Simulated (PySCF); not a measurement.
# SiF4: electronic excitations at several levels of theory

Aim: compute the electronic excitations of SiF4 (`F[Si](F)(F)F`) at several levels, and see how far they spread and what each costs.

Programs: PySCF 2.14.0, with density-fitted response routines of our own. Each step states its level of theory. These are calculated values for one molecule in the gas phase, unless marked as measured. Atoms count from 0, in the outputs and in this text.

**The experiment to reproduce.**

NIST CCCBDB Release 22 (SRD 101), experimental dipoles reports, for the gas: dipole moment 0 D.

NIST CCCBDB Release 22 (SRD 101), experimental polarizabilities reports, for the gas: polarisability 3.319 Å³.

The results are compared with them further down.

## 1. The molecule as given

5 atoms, charge 0, multiplicity 1; geometry from: GFN2-xTB. The atoms were then displaced at random by about 0.03 Å, so the start is not that level's minimum.

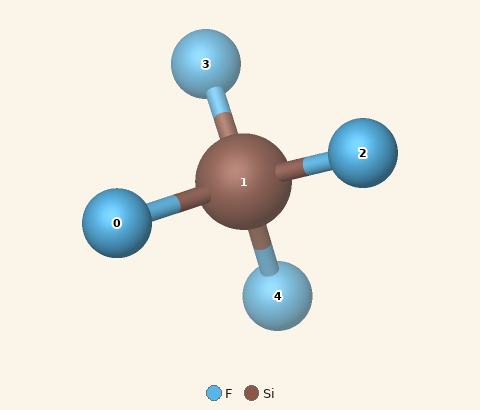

As it starts; fluorine blue, silicon brown, atoms numbered.

## 2. Geometry optimisation at PBE0-D3(BJ)/def2-SVP

What the job is given:

```
{"job": {"xc": "PBE0", "basis": "def2-SVP", "d3": "d3bj", "grid": 1, "shake": 0.03, "kind": "geom"}, "charge": 0, "multiplicity": 1}
F      1.599680    -0.241380     0.264410
Si    -0.014150    -0.012740    -0.012670
F     -0.352880     1.483830    -0.412890
F     -0.702040    -0.369180     1.272770
F     -0.438510    -0.965310    -1.208110
```

On the command line:

```bash
$ OMP_NUM_THREADS=1 python probes_run.py task.json out
```

This one command runs all jobs of the session in turn.

What it wrote:

```text
step   0  E = -688.19502889  max force = 0.079820
step   1  E = -688.20398012  max force = 0.024193
step   2  E = -688.20483508  max force = 0.004529
step   3  E = -688.20489068  max force = 0.000746
step   4  E = -688.20491307  max force = 0.000912
step   5  E = -688.20497167  max force = 0.003718
step   6  E = -688.20502123  max force = 0.004867
step   7  E = -688.20506108  max force = 0.002889
step   8  E = -688.20508526  max force = 0.000252
step   9  E = -688.20508693  max force = 0.000216
optimisation converged
```

It took 12 s on 1 thread of Arm Neoverse V2, shared host; peak memory 0.3 GiB.

Relaxation path:

| step | energy from step 0 (eV) | largest force component (eV/Å) |
| --- | --- | --- |
| 0 | 0.0000 | 4.1045 |
| 1 | -0.2436 | 1.2441 |
| 2 | -0.2668 | 0.2329 |
| 3 | -0.2684 | 0.0384 |
| 4 | -0.2690 | 0.0469 |
| 5 | -0.2706 | 0.1912 |
| 6 | -0.2719 | 0.2503 |
| 7 | -0.2730 | 0.1486 |
| 8 | -0.2736 | 0.0130 |
| 9 | -0.2737 | 0.0111 |

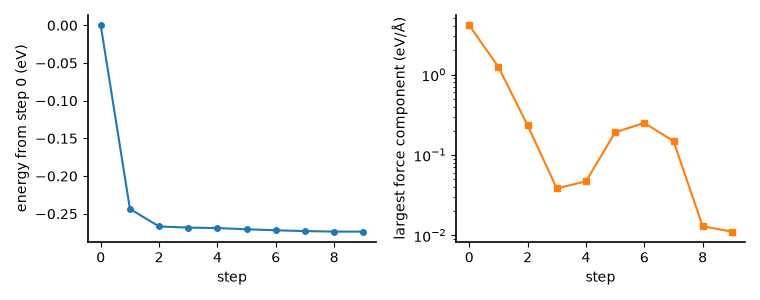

Energy and force, step by step.

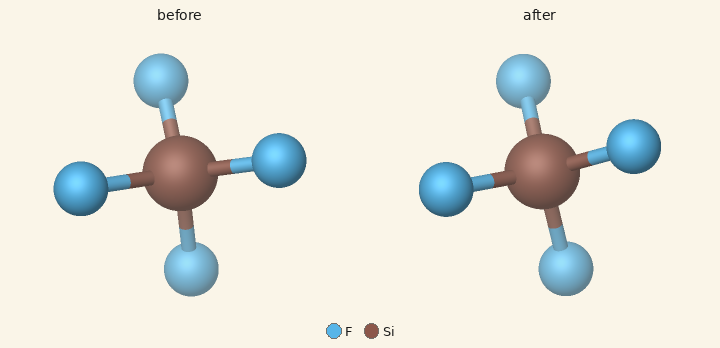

Before and after, at one scale.

Close pairs (by a distance rule), those that changed most:

| bond | before (Å) | after (Å) | change (Å) |
| --- | --- | --- | --- |
| Si1–F3 | 1.501 | 1.586 | +0.085 |
| F0–Si1 | 1.653 | 1.586 | -0.068 |
| Si1–F4 | 1.586 | 1.586 | -0.000 |
| Si1–F2 | 1.586 | 1.586 | -0.000 |

The end geometry stands in the next job.

| at the end point | value |
| --- | --- |
| point group (found at 0.08 Å tolerance) | Td |
| rotational constants (GHz, main isotopes) | 3.969, 3.968, 3.964 |
| dipole moment (D) | 0.01 |

## 3. Excited states and response: BHandHLYP/def2-SVPD

What the job is given:

```
{"job": {"kind": "uv", "xc": "BHandHLYP", "basis": "def2-SVPD", "ip": true}, "charge": 0, "multiplicity": 1}
F      1.565375    -0.278422     0.214232
Si     0.018192    -0.021451    -0.019130
F     -0.230652     1.529473    -0.236188
F     -0.798010    -0.515425     1.247494
F     -0.462805    -0.818956    -1.302897
```

Method: TDDFT BHandHLYP/def2-SVPD, vertical, gas phase, core orbitals frozen in the response.

What it wrote:

```text
coarse grid: 5968 points
cycle   1  E = -688.4286950860  dE =  4.242e-01  |g| = 8.355e-01  |ddm| = 3.317e+00
cycle   2  E = -688.4249015192  dE =  3.794e-03  |g| = 8.859e-01  |ddm| = 2.235e+00
cycle   3  E = -688.5473205871  dE = -1.224e-01  |g| = 4.164e-02  |ddm| = 8.155e-01
cycle   4  E = -688.5475870219  dE = -2.664e-04  |g| = 5.607e-03  |ddm| = 7.952e-02
cycle   5  E = -688.5475942227  dE = -7.201e-06  |g| = 3.544e-04  |ddm| = 2.110e-02
final grid: 58344 points
cycle   6  E = -688.5988971478  dE = -4.610e-06  |g| = 1.426e-03  |ddm| = 1.206e-02
cycle   7  E = -688.5988971501  dE = -2.261e-09  |g| = 1.477e-03  |ddm| = 1.975e-03
cycle   8  E = -688.5988974762  dE = -3.262e-07  |g| = 4.471e-05  |ddm| = 9.952e-04
cycle   9  E = -688.5988974767  dE = -4.761e-10  |g| = 1.350e-05  |ddm| = 1.991e-04
converged SCF energy = -688.5988974767

Static polarisability (au): isotropic 21.428, principal 21.420 21.431 21.432

Singlet excitations
state   eV       nm        f      main configurations
  1  11.8574    104.6   0.00000   H->L 0.74, H-1->L 0.14
  2  11.8578    104.6   0.00000   H-1->L 0.45, H-2->L 0.36
  3  11.8585    104.6   0.00000   H-2->L 0.51, H-1->L 0.29
  4  12.9666     95.6   0.23902   H-3->L 0.86
  5  12.9682     95.6   0.21652   H-4->L 0.73, H-7->L 0.10
  6  12.9697     95.6   0.24328   H-5->L 0.80
  7  12.9711     95.6   0.00669   H-6->L 0.77
  8  12.9727     95.6   0.03368   H-7->L 0.68, H-4->L 0.08
  9  14.1151     87.8   0.00000   H->L+3 0.26, H-2->L+1 0.24, H-1->L+2 0.23
 10  14.2689     86.9   0.00000   H-2->L+1 0.38, H->L+3 0.28

Triplet excitations (Tamm-Dancoff, eV): 11.4500 11.4502 11.4510 12.2168
```

Run time: 18 s. Hardware: 1 thread of Arm Neoverse V2, shared host; peak memory 0.49 GiB.

The orbitals next to the gap, with their largest atomic shares:

| orbital | eV | atoms |
| --- | --- | --- |
| HOMO−3 | -16.02 | F4 24 %, F3 24 %, F0 23 % |
| HOMO−2 | -15.14 | F3 36 %, F4 32 %, F0 31 % |
| HOMO−1 | -15.14 | F2 38 %, F3 36 %, F4 18 % |
| HOMO | -15.14 | F2 37 %, F0 35 %, F4 25 % |
| LUMO | 0.09 | Si1 64 %, F3 9 %, F4 9 % |
| LUMO+1 | 2.43 | F2 26 %, F0 23 %, F3 20 % |
| LUMO+2 | 2.43 | F4 25 %, F0 23 %, F2 21 % |

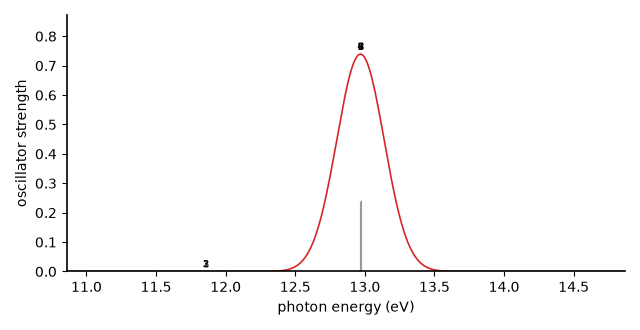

Absorption spectrum from the 10 singlet states computed; above the last one it falls off for lack of states. Lines are broadened to a width of 0.40 eV (Gaussian).

Ground-state properties from the same run:

| property | computed | measured |
| --- | --- | --- |
| dipole moment (D) | 0.01 | 0.00 |
| polarisability (Å³) | 3.18 | 3.32 |
| HOMO–LUMO gap (eV) | 15.23 | – |
| −ε(HOMO) (eV) | 15.14 | – |

Measured: gas; NIST CCCBDB Release 22 (SRD 101), experimental dipoles; gas; NIST CCCBDB Release 22 (SRD 101), experimental polarizabilities.

## 4. Excited states and response: CAM-B3LYP/def2-SVPD

What the job is given:

```
{"job": {"kind": "uv", "xc": "CAM-B3LYP", "basis": "def2-SVPD", "ip": true}, "charge": 0, "multiplicity": 1}
F      1.565375    -0.278422     0.214232
Si     0.018192    -0.021451    -0.019130
F     -0.230652     1.529473    -0.236188
F     -0.798010    -0.515425     1.247494
F     -0.462805    -0.818956    -1.302897
```

With the program's defaults for keys left out, this is: TDDFT CAM-B3LYP/def2-SVPD, vertical, gas phase, core orbitals frozen in the response.

What it wrote:

```text
coarse grid: 5968 points
cycle   1  E = -688.4553521893  dE =  4.614e-01  |g| = 8.710e-01  |ddm| = 3.162e+00
cycle   2  E = -688.4169594285  dE =  3.839e-02  |g| = 1.056e+00  |ddm| = 2.431e+00
cycle   3  E = -688.5869774768  dE = -1.700e-01  |g| = 4.506e-02  |ddm| = 9.438e-01
cycle   4  E = -688.5872967969  dE = -3.193e-04  |g| = 4.718e-03  |ddm| = 9.817e-02
cycle   5  E = -688.5873050849  dE = -8.288e-06  |g| = 3.393e-04  |ddm| = 1.999e-02
final grid: 58344 points
cycle   6  E = -688.6666902055  dE = -8.420e-06  |g| = 2.026e-03  |ddm| = 1.376e-02
cycle   7  E = -688.6666900109  dE =  1.946e-07  |g| = 2.371e-03  |ddm| = 2.750e-03
cycle   8  E = -688.6666908394  dE = -8.284e-07  |g| = 5.613e-05  |ddm| = 1.537e-03
cycle   9  E = -688.6666908400  dE = -6.322e-10  |g| = 1.969e-05  |ddm| = 2.609e-04
converged SCF energy = -688.6666908400

Static polarisability (au): isotropic 22.974, principal 22.966 22.978 22.978

Singlet excitations
state   eV       nm        f      main configurations
  1  10.9159    113.6   0.00000   H->L 0.87
  2  10.9166    113.6   0.00000   H-1->L 0.77, H-2->L 0.11
  3  10.9172    113.6   0.00000   H-2->L 0.80, H-1->L 0.10
  4  12.0555    102.8   0.21238   H-3->L 0.89
  5  12.0571    102.8   0.19182   H-4->L 0.77, H-7->L 0.11
  6  12.0586    102.8   0.21534   H-5->L 0.83
  7  12.0591    102.8   0.00810   H-6->L 0.81
  8  12.0608    102.8   0.03394   H-7->L 0.71, H-4->L 0.09
  9  13.2133     93.8   0.00000   H->L+3 0.26, H-2->L+1 0.25, H-1->L+2 0.23
 10  13.3698     92.7   0.00000   H-2->L+1 0.38, H->L+3 0.29

Triplet excitations (Tamm-Dancoff, eV): 10.5643 10.5647 10.5653 11.4017
```

Run time: 21 s. Hardware: 1 thread of Arm Neoverse V2, shared host; peak memory 0.5 GiB.

In short: HOMO -14.55 eV, LUMO 0.17 eV; lowest singlet 10.92 eV.

## 5. TDDFT and polarisability: wB97X-D/def2-SVPD

What the job is given:

```
{"job": {"kind": "uv", "xc": "wB97X-D", "basis": "def2-SVPD", "ip": true}, "charge": 0, "multiplicity": 1}
F      1.565375    -0.278422     0.214232
Si     0.018192    -0.021451    -0.019130
F     -0.230652     1.529473    -0.236188
F     -0.798010    -0.515425     1.247494
F     -0.462805    -0.818956    -1.302897
```

With the program's defaults for keys left out, this is: TDDFT wB97X-D/def2-SVPD, vertical, gas phase, core orbitals frozen in the response.

What it wrote:

```text
coarse grid: 5968 points
cycle   1  E = -688.4077704973  dE =  4.280e-01  |g| = 8.594e-01  |ddm| = 3.063e+00
cycle   2  E = -688.4086909291  dE = -9.204e-04  |g| = 9.206e-01  |ddm| = 2.472e+00
cycle   3  E = -688.5367575484  dE = -1.281e-01  |g| = 4.736e-02  |ddm| = 8.115e-01
cycle   4  E = -688.5370962362  dE = -3.387e-04  |g| = 5.795e-03  |ddm| = 4.800e-02
cycle   5  E = -688.5371109101  dE = -1.467e-05  |g| = 6.674e-04  |ddm| = 4.215e-02
cycle   6  E = -688.5371110655  dE = -1.554e-07  |g| = 1.023e-04  |ddm| = 3.701e-03
final grid: 58344 points
cycle   7  E = -688.6206874185  dE = -6.144e-05  |g| = 9.439e-03  |ddm| = 1.046e-01
cycle   8  E = -688.6206866389  dE =  7.796e-07  |g| = 1.057e-02  |ddm| = 1.980e-02
cycle   9  E = -688.6207027646  dE = -1.613e-05  |g| = 3.752e-04  |ddm| = 6.914e-03
cycle  10  E = -688.6207027904  dE = -2.577e-08  |g| = 1.123e-04  |ddm| = 1.247e-03
cycle  11  E = -688.6207027925  dE = -2.169e-09  |g| = 1.247e-05  |ddm| = 3.818e-04
cycle  12  E = -688.6207027925  dE = -2.126e-11  |g| = 8.818e-06  |ddm| = 1.528e-05
converged SCF energy = -688.6207027925

Static polarisability (au): isotropic 22.836, principal 22.827 22.839 22.840

Singlet excitations
state   eV       nm        f      main configurations
  1  11.1755    110.9   0.00000   H->L 0.91
  2  11.1764    110.9   0.00000   H-1->L 0.72, H-2->L 0.19
  3  11.1771    110.9   0.00000   H-2->L 0.72, H-1->L 0.19
  4  12.2774    101.0   0.00113   H-6->L 0.83
  5  12.2780    101.0   0.00307   H-7->L 0.82
  6  12.2869    100.9   0.22509   H-3->L 0.90
  7  12.2890    100.9   0.22398   H-4->L 0.89
  8  12.2902    100.9   0.22641   H-5->L 0.90
  9  13.5154     91.7   0.00000   H->L+3 0.25, H-2->L+1 0.24, H-1->L+2 0.22
 10  13.6637     90.7   0.00001   H-2->L+1 0.30, H->L+3 0.27, H-1->L+1 0.09

Triplet excitations (Tamm-Dancoff, eV): 10.8597 10.8601 10.8608 11.6742
Vertical ionisation energy (delta-SCF) = 15.8748 eV
```

Wall time 21 s (1 thread of Arm Neoverse V2, shared host); peak memory 0.49 GiB.

This run: HOMO -14.97 eV, LUMO 1.26 eV; lowest singlet 11.18 eV.

## 6. Excited states and response: LC-wPBE/def2-SVPD

What the job is given:

```
{"job": {"kind": "uv", "xc": "LC-wPBE", "basis": "def2-SVPD", "ip": true}, "charge": 0, "multiplicity": 1}
F      1.565375    -0.278422     0.214232
Si     0.018192    -0.021451    -0.019130
F     -0.230652     1.529473    -0.236188
F     -0.798010    -0.515425     1.247494
F     -0.462805    -0.818956    -1.302897
```

With the program's defaults for keys left out, this is: TDDFT LC-wPBE/def2-SVPD, vertical, gas phase, core orbitals frozen in the response.

What it wrote:

```text
coarse grid: 5968 points
cycle   1  E = -688.1916343314  dE =  4.134e-01  |g| = 8.529e-01  |ddm| = 2.884e+00
cycle   2  E = -688.2177117086  dE = -2.608e-02  |g| = 8.388e-01  |ddm| = 2.364e+00
cycle   3  E = -688.3222916512  dE = -1.046e-01  |g| = 5.438e-02  |ddm| = 7.456e-01
cycle   4  E = -688.3227681708  dE = -4.765e-04  |g| = 7.743e-03  |ddm| = 5.625e-02
cycle   5  E = -688.3227972845  dE = -2.911e-05  |g| = 7.779e-04  |ddm| = 3.984e-02
cycle   6  E = -688.3227976375  dE = -3.530e-07  |g| = 1.539e-04  |ddm| = 4.904e-03
final grid: 58344 points
cycle   7  E = -688.4387677041  dE = -2.488e-05  |g| = 1.148e-02  |ddm| = 5.356e-02
cycle   8  E = -688.4387684439  dE = -7.398e-07  |g| = 1.166e-02  |ddm| = 1.340e-02
cycle   9  E = -688.4387877025  dE = -1.926e-05  |g| = 2.648e-04  |ddm| = 7.150e-03
cycle  10  E = -688.4387877161  dE = -1.364e-08  |g| = 7.040e-05  |ddm| = 1.027e-03
cycle  11  E = -688.4387877174  dE = -1.298e-09  |g| = 7.765e-06  |ddm| = 9.130e-05
cycle  12  E = -688.4387877174  dE = -2.217e-11  |g| = 3.232e-06  |ddm| = 1.461e-05
converged SCF energy = -688.4387877174

Static polarisability (au): isotropic 23.025, principal 23.016 23.029 23.029

Singlet excitations
state   eV       nm        f      main configurations
  1  11.3163    109.6   0.00000   H->L 0.67, H-1->L 0.15, H->L+7 0.08
  2  11.3166    109.6   0.00000   H-2->L 0.39, H-1->L 0.36
  3  11.3172    109.6   0.00000   H-2->L 0.43, H-1->L 0.32
  4  12.4092     99.9   0.00003   H-6->L 0.72, H-6->L+7 0.09
  5  12.4102     99.9   0.00018   H-7->L 0.72, H-7->L+7 0.09
  6  12.4674     99.4   0.25868   H-3->L 0.81
  7  12.4696     99.4   0.25897   H-4->L 0.78
  8  12.4707     99.4   0.25933   H-5->L 0.79
  9  13.6013     91.2   0.00000   H->L+3 0.21, H-2->L+1 0.19, H-1->L+2 0.18
 10  13.7681     90.1   0.00007   H-9->L 0.40, H-1->L+1 0.09

Triplet excitations (Tamm-Dancoff, eV): 10.9021 10.9021 10.9030 11.6945
```

It took 28 s on 1 thread of Arm Neoverse V2, shared host; peak memory 0.47 GiB.

Key values: HOMO -15.82 eV, LUMO 1.39 eV; lowest singlet 11.32 eV.

## 7. Ultraviolet spectrum: PBE0/6-31G*

What the job is given:

```
{"job": {"kind": "uv", "xc": "PBE0", "basis": "6-31G*"}, "charge": 0, "multiplicity": 1}
F      1.565375    -0.278422     0.214232
Si     0.018192    -0.021451    -0.019130
F     -0.230652     1.529473    -0.236188
F     -0.798010    -0.515425     1.247494
F     -0.462805    -0.818956    -1.302897
```

Level: TDDFT PBE0/6-31G*, vertical, gas phase, core orbitals frozen in the response.

What it wrote:

```text
coarse grid: 5968 points
cycle   1  E = -688.4279705715  dE =  5.468e-01  |g| = 9.685e-01  |ddm| = 2.236e+00
cycle   2  E = -688.3038878050  dE =  1.241e-01  |g| = 1.329e+00  |ddm| = 1.386e+00
cycle   3  E = -688.5820886491  dE = -2.782e-01  |g| = 1.378e-02  |ddm| = 7.915e-01
cycle   4  E = -688.5821169038  dE = -2.825e-05  |g| = 3.348e-03  |ddm| = 9.568e-03
cycle   5  E = -688.5821190144  dE = -2.111e-06  |g| = 3.582e-04  |ddm| = 3.031e-03
final grid: 58344 points
cycle   6  E = -688.5895900750  dE = -1.064e-05  |g| = 1.988e-03  |ddm| = 7.435e-03
cycle   7  E = -688.5895896771  dE =  3.978e-07  |g| = 2.621e-03  |ddm| = 2.600e-03
cycle   8  E = -688.5895907338  dE = -1.057e-06  |g| = 5.512e-05  |ddm| = 1.431e-03
cycle   9  E = -688.5895907339  dE = -3.013e-11  |g| = 5.577e-05  |ddm| = 6.004e-05
cycle  10  E = -688.5895907343  dE = -4.661e-10  |g| = 1.019e-05  |ddm| = 3.448e-05
converged SCF energy = -688.5895907343

Static polarisability (au): isotropic 16.833, principal 16.823 16.838 16.838

Singlet excitations
state   eV       nm        f      main configurations
  1  10.9044    113.7   0.00000   H->L 0.95
  2  10.9052    113.7   0.00000   H-1->L 0.86, H-2->L 0.10
  3  10.9060    113.7   0.00000   H-2->L 0.87, H-1->L 0.10
  4  11.9922    103.4   0.00000   H-6->L 0.94
  5  11.9936    103.4   0.00002   H-7->L 0.94
  6  12.1422    102.1   0.17499   H-3->L 0.96
  7  12.1447    102.1   0.17519   H-4->L 0.95
  8  12.1461    102.1   0.17536   H-5->L 0.95
  9  13.2477     93.6   0.00000   H-2->L+1 0.29, H->L+3 0.25, H-1->L+2 0.20
 10  13.3662     92.8   0.00000   H-2->L+1 0.43, H->L+2 0.23, H->L+3 0.19

Triplet excitations (Tamm-Dancoff, eV): 10.5002 10.5006 10.5015 11.3308
```

Run time: 3.2 s. Hardware: 1 thread of Arm Neoverse V2, shared host; peak memory 0.37 GiB.

Key values: HOMO -12.32 eV, LUMO 0.50 eV; lowest singlet 10.90 eV.

## 8. Excited states and response: PBE0/def2-SVP

What the job is given:

```
{"job": {"kind": "uv", "xc": "PBE0", "basis": "def2-SVP"}, "charge": 0, "multiplicity": 1}
F      1.565375    -0.278422     0.214232
Si     0.018192    -0.021451    -0.019130
F     -0.230652     1.529473    -0.236188
F     -0.798010    -0.515425     1.247494
F     -0.462805    -0.818956    -1.302897
```

With the program's defaults for keys left out, this is: TDDFT PBE0/def2-SVP, vertical, gas phase, core orbitals frozen in the response.

What it wrote:

```text
coarse grid: 5968 points
cycle   1  E = -687.9660315122  dE =  5.184e-01  |g| = 9.533e-01  |ddm| = 2.479e+00
cycle   2  E = -687.8453560550  dE =  1.207e-01  |g| = 1.308e+00  |ddm| = 1.530e+00
cycle   3  E = -688.1193318344  dE = -2.740e-01  |g| = 2.060e-02  |ddm| = 8.693e-01
cycle   4  E = -688.1193874731  dE = -5.564e-05  |g| = 4.257e-03  |ddm| = 1.651e-02
cycle   5  E = -688.1193904750  dE = -3.002e-06  |g| = 3.183e-04  |ddm| = 4.384e-03
final grid: 58344 points
cycle   6  E = -688.2028745532  dE = -1.129e-05  |g| = 8.997e-04  |ddm| = 5.541e-03
cycle   7  E = -688.2028745103  dE =  4.290e-08  |g| = 1.094e-03  |ddm| = 1.386e-03
cycle   8  E = -688.2028746999  dE = -1.896e-07  |g| = 6.354e-05  |ddm| = 6.917e-04
cycle   9  E = -688.2028747003  dE = -4.766e-10  |g| = 3.025e-05  |ddm| = 4.873e-05
converged SCF energy = -688.2028747003

Static polarisability (au): isotropic 15.812, principal 15.802 15.817 15.818

Singlet excitations
state   eV       nm        f      main configurations
  1  11.0780    111.9   0.00000   H->L 0.95
  2  11.0789    111.9   0.00000   H-1->L 0.87, H-2->L 0.09
  3  11.0796    111.9   0.00000   H-2->L 0.89, H-1->L 0.08
  4  12.2005    101.6   0.00001   H-6->L 0.95
  5  12.2018    101.6   0.00004   H-7->L 0.95
  6  12.2882    100.9   0.16700   H-3->L 0.96
  7  12.2908    100.9   0.16721   H-4->L 0.96
  8  12.2923    100.9   0.16739   H-5->L 0.96
  9  13.5188     91.7   0.00000   H-2->L+1 0.30, H->L+3 0.26, H-1->L+2 0.21
 10  13.6526     90.8   0.00000   H-2->L+1 0.48, H->L+2 0.21, H->L+3 0.18

Triplet excitations (Tamm-Dancoff, eV): 10.6700 10.6705 10.6712 11.4776
```

Run time: 3.1 s. Hardware: 1 thread of Arm Neoverse V2, shared host; peak memory 0.37 GiB.

This run: HOMO -12.54 eV, LUMO 0.44 eV; lowest singlet 11.08 eV.

## 9. TDDFT and polarisability: PBE0/def2-TZVP

What the job is given:

```
{"job": {"kind": "uv", "xc": "PBE0", "basis": "def2-TZVP"}, "charge": 0, "multiplicity": 1}
F      1.565375    -0.278422     0.214232
Si     0.018192    -0.021451    -0.019130
F     -0.230652     1.529473    -0.236188
F     -0.798010    -0.515425     1.247494
F     -0.462805    -0.818956    -1.302897
```

With the program's defaults for keys left out, this is: TDDFT PBE0/def2-TZVP, vertical, gas phase, core orbitals frozen in the response.

What it wrote:

```text
coarse grid: 5968 points
cycle   1  E = -688.6873073077  dE =  5.061e-01  |g| = 9.497e-01  |ddm| = 2.213e+00
cycle   2  E = -688.5491460642  dE =  1.382e-01  |g| = 1.398e+00  |ddm| = 1.055e+00
cycle   3  E = -688.8214701865  dE = -2.723e-01  |g| = 2.123e-02  |ddm| = 6.073e-01
cycle   4  E = -688.8215168781  dE = -4.669e-05  |g| = 7.997e-03  |ddm| = 1.867e-02
cycle   5  E = -688.8215244392  dE = -7.561e-06  |g| = 4.907e-04  |ddm| = 4.892e-03
final grid: 58344 points
cycle   6  E = -688.8348477801  dE = -4.102e-05  |g| = 2.650e-03  |ddm| = 1.151e-02
cycle   7  E = -688.8348471522  dE =  6.279e-07  |g| = 3.301e-03  |ddm| = 2.174e-03
cycle   8  E = -688.8348486020  dE = -1.450e-06  |g| = 2.587e-04  |ddm| = 1.378e-03
cycle   9  E = -688.8348486099  dE = -7.933e-09  |g| = 9.163e-05  |ddm| = 1.121e-04
cycle  10  E = -688.8348486110  dE = -1.048e-09  |g| = 2.856e-05  |ddm| = 4.469e-05
cycle  11  E = -688.8348486111  dE = -1.096e-10  |g| = 2.106e-06  |ddm| = 1.055e-05
converged SCF energy = -688.8348486111

Static polarisability (au): isotropic 20.443, principal 20.433 20.448 20.448

Singlet excitations
state   eV       nm        f      main configurations
  1  11.0907    111.8   0.00000   H->L 0.96
  2  11.0915    111.8   0.00000   H-1->L 0.85, H-2->L 0.12
  3  11.0923    111.8   0.00000   H-2->L 0.86, H-1->L 0.11
  4  12.2193    101.5   0.00003   H-6->L 0.93
  5  12.2204    101.5   0.00011   H-7->L 0.93
  6  12.2791    101.0   0.18450   H-3->L 0.96
  7  12.2814    101.0   0.18463   H-4->L 0.96
  8  12.2827    100.9   0.18485   H-5->L 0.96
  9  13.1278     94.4   0.00000   H->L+3 0.29, H-2->L+1 0.28, H-1->L+2 0.23
 10  13.2392     93.6   0.00000   H-2->L+1 0.44, H->L+3 0.27, H->L+2 0.14

Triplet excitations (Tamm-Dancoff, eV): 10.6998 10.7003 10.7011 11.5060
```

Wall time 9.3 s (1 thread of Arm Neoverse V2, shared host); peak memory 0.63 GiB.

This run: HOMO -12.76 eV, LUMO 0.21 eV; lowest singlet 11.09 eV.

(Part 1 of 2 ends here.)
